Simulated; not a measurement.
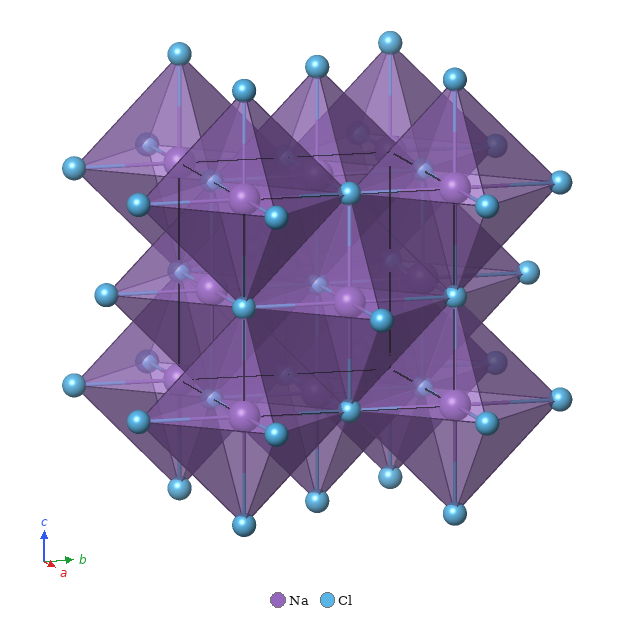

The image is a polyhedral drawing of a crystal, viewed slightly off an axis. The wireframe shows the conventional unit cell. A few atoms beyond the faces are included. Cell: a = 5.72 Å, b = 5.72 Å, c = 5.72 Å, α = 90.00°, β = 90.00°, γ = 90.00°.

The structure was taken from a measured structure from the Crystallography Open Database, scaled to 105.0 % of the listed volume. The atoms were relaxed in a fixed cell with the program, DFT, PAW plane waves, PBE.

> Describe the arrangement of the atoms.

The stoichiometry is NaCl. Space group Fm-3m (No. 225), lattice face-centred cubic. The prototype is rock salt (NaCl type). The cell comprises 4 formula units: 4 Na, 4 Cl. The polyhedra are NaCl6 octahedra; they share corners and edges. The coordination shell of Na holds six Cl in an octahedral arrangement at about 2.9 Å. Cl bonds to six Na in an octahedral arrangement at about 2.9 Å.

Level of theory: DFT, PAW plane waves, PBE. Settings were an energy cutoff of 420 eV, k-points about 0.24 Å⁻¹ apart, Fermi-Dirac smearing of 0.1 eV, no spin polarisation.

> What is the band gap, if any?

An insulator at this level, with a gap of 4.95 eV on the k-mesh.

> State the Bader charges by element.

Na +0.87 e; Cl -0.87 e.

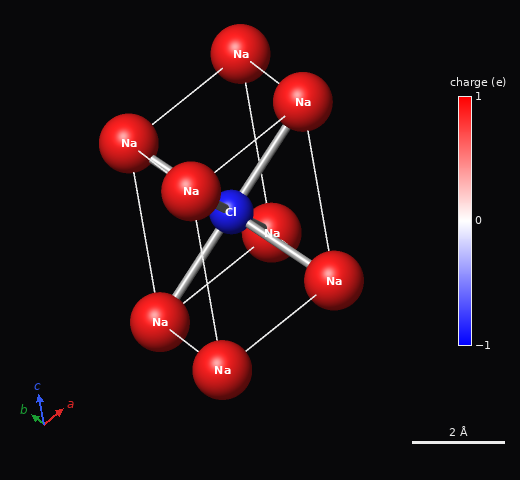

The atoms coloured by those charges. The run's cell of 2 atoms is drawn, so axes and origin can differ from the first picture.

> Is the structure relaxed at this level of theory?

Nearly. All forces vanish to within 0.01 eV/Å. The pressure is -0.3 GPa, so the cell would contract.

Cost: the run behind this (2 atoms in its input) took 4.4 s of wall time on 2 threads of Arm Neoverse V1, with a peak memory of 0.3 GiB. Launch command: `dft run input.yaml --threads 2 --pin off --max-ram 2560MiB --backend cpu --events-out ev --progress --plain --runs-dir out`. The host was shared with other jobs. The program was a development build.
